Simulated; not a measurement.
CsGdMnSe$_{3}$

The calculation's input:

```
crystal:
  lattice:
    - [2.1247858, -7.9066814, 0.0]
    - [2.1247858, 7.9066814, 0.0]
    - [0.0, 0.0, 11.1750038]
  atoms:
    - { symbol: Cs, position: [0.26008, 0.73992, 0.75] }
    - { symbol: Cs, position: [0.73992, 0.26008, 0.25] }
    - { symbol: Gd, position: [0.0, 0.0, 0.5], spin: 7.74 }
    - { symbol: Gd, position: [0.0, 0.0, 0.0], spin: 7.74 }
    - { symbol: Mn, position: [0.54006, 0.45994, 0.75], spin: 4.76 }
    - { symbol: Mn, position: [0.45994, 0.54006, 0.25], spin: 4.76 }
    - { symbol: Se, position: [0.61997, 0.38003, 0.55565] }
    - { symbol: Se, position: [0.38003, 0.61997, 0.05565] }
    - { symbol: Se, position: [0.38003, 0.61997, 0.44435] }
    - { symbol: Se, position: [0.61997, 0.38003, 0.94435] }
    - { symbol: Se, position: [0.9459, 0.0541, 0.75] }
    - { symbol: Se, position: [0.0541, 0.9459, 0.25] }
basis:
  ecutwfc: 420
kpoints:
  mp_grid: { grid: [6, 6, 4] }
hamiltonian:
  xc: pbe
  hubbard:
    sites:
      - { species: Gd, l: f, u_eff: 6.0 }
      - { species: Mn, l: d, u_eff: 3.9 }
scf:
  occupations: { method: gaussian, width: 0.02 }
  lower_state_search: "off"
output:
  forces: true
  stress: true
  eigenvalues: true
  populations: true
  hubbard: { sites: [{ species: Gd, l: f }] }
  write_density: true
  write_potential: true
  elf: true
  volumetric_format: npy
magnetization:
  spin_polarized: true
relax:
  adjacent_minimum: "off"
  f_tol: 0.005
  max_steps: 80
  cell: { stress_tol: 0.05 }
```

Run with:

```sh
dft run input.yaml --threads 8 --pin off --max-ram 14336MiB --backend cpu --events-out ev --progress --plain --runs-dir out
```

Below, planes, directions and counts refer to the conventional cell (a = 4.31 Å, b = 16.25 Å, c = 11.30 Å, α = 90.00°, β = 90.00°, γ = 90.00°).

The fields are those of the run's last geometry, not of the input's.

Space group Cmcm; Hubbard U of 6 eV on Gd f and 3.9 eV on Mn d only; spin-polarised.

These are results of an electronic-structure code, DFT PBE+U, scalar-relativistic, plane waves, PAW, not measurements.

Core electrons are frozen (PAW), and the valence fields are smoothed inside the atomic spheres.

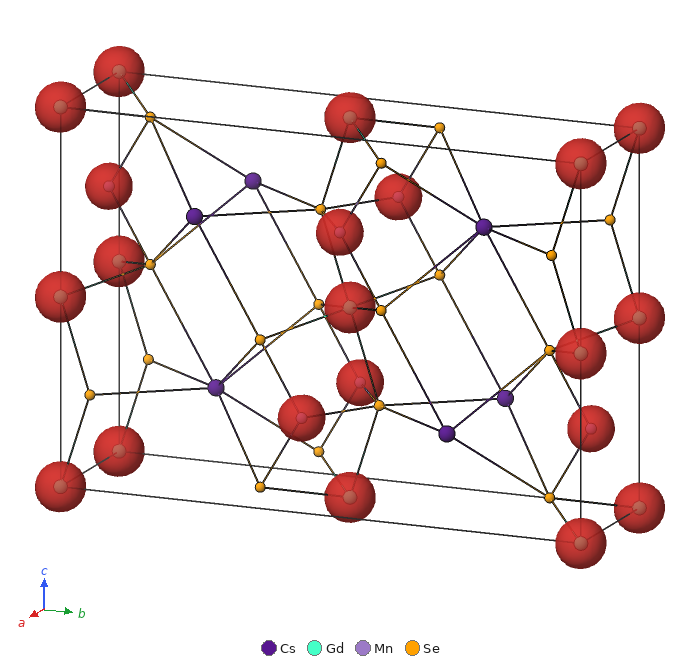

Figure 1. Isosurfaces of the spin density (up minus down) at +0.8 (red) and −0.8 e/Å³ (blue), seen slightly off an axis. Sticks mark near contacts.

Describe the spin distribution.

Answer. The largest spin moments sit on Gd: +7.0 μB (×4); Mn: +4.4 μB (×4) in one cell of 24 atoms: parallel moments (a ferromagnetic arrangement) in this solution. The cell of the calculation (12 atoms) carries 24.0 μB of net spin moment. Only one sign reaches the isovalue.

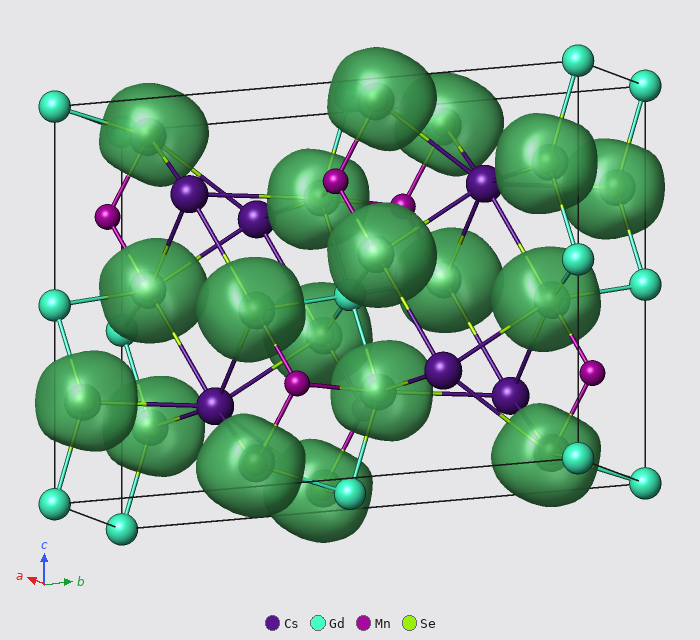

Figure 2. Isosurface of the electron localisation function at 0.6 (green), seen at an oblique angle. Core shells and regions of very low density are left out. Sticks mark near contacts.

Identify the bonds, lone pairs and shells in this picture.

Answer. The ELF exceeds this value in twelve regions wrapped around Se (the valence shell of each), counted in one cell of 24 atoms. Regions shared between cells count once. Along the contacts the grid gives the following. Mn–Se (2.54 Å): the ELF is about 0.50 at the midpoint. Gd–Se (2.93 Å): the ELF is about 0.30 at the midpoint and 0.20 at its lowest between the atoms; no localised pair shows between them.

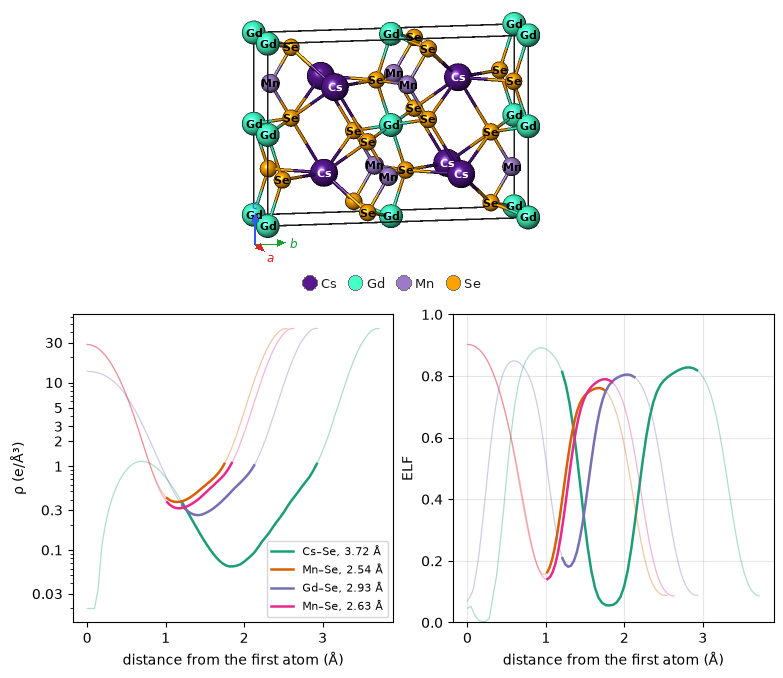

Figure 3. Valence pseudo-density and ELF along straight lines between neighbouring atoms. Thin, pale parts lie inside the atomic spheres. The structure is drawn too.

Compare the contacts.

Answer. Cs–Se (3.72 Å): ρ is about 0.06 e/Å³ halfway; the ELF is about 0.05 at the midpoint (an ionic contact with no shared pair).
Mn–Se (2.54 Å): ρ is about 0.4 e/Å³ halfway; the ELF is about 0.50 at the midpoint.
Gd–Se (2.93 Å): ρ at the midpoint is about 0.27 e/Å³; the ELF is about 0.30 at the midpoint and 0.20 at its lowest between the atoms (no localised pair shows between them).
Mn–Se (2.63 Å): ρ at the midpoint is about 0.35 e/Å³; the ELF is about 0.50 at the midpoint.

Does the calculation make it a metal, or give it a gap?

Answer. It is gapped, with a Kohn–Sham gap of 1.7 eV on the k-point mesh, an upper bound to the gap of this method.

The PBE+U cell relaxation behind this (12 atoms in its input) took 2.1 min of wall time on 8 threads of AMD EPYC 9R45 (Zen 5), with a peak memory of 4.6 GiB. The host was shared with other jobs. The program was a development build.
